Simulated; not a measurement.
# How the atoms sit in ThTe

ThTe (space group Pm3̄m, No. 221), with a = 3.864 Å. This is the relaxed structure, by r²SCAN.

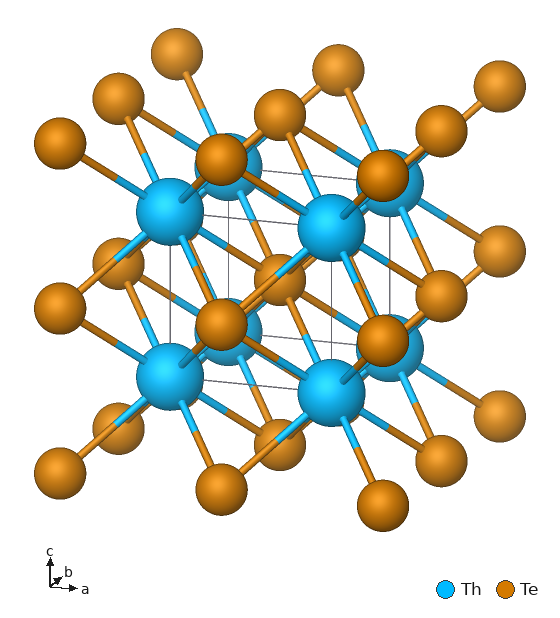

Atoms beyond the cell are drawn where they complete the neighbours of those inside.

## Read from the plot

1. How many Te atoms surround each Th, and how are they arranged?
2. And seen from Te: to which atoms is it bound?
3. Which formula do these two numbers give?

## Answers

1. Eight Te, at the corners of a regular cube, 3.35 Å away.
2. To eight Th.
3. Each Th has 8 bonds to Te and each Te has 8 to Th, so there is 8/8 = 1 Te for each Th: ThTe.

The relaxed cell's volume is 3.2 % larger than the measured one.

Measured cost: 25 s on 2 threads of Arm Neoverse N1, shared host (cell relaxation, r2SCAN, ThTe, 2 atoms, k-mesh 9×9×9, cutoff 500 eV).
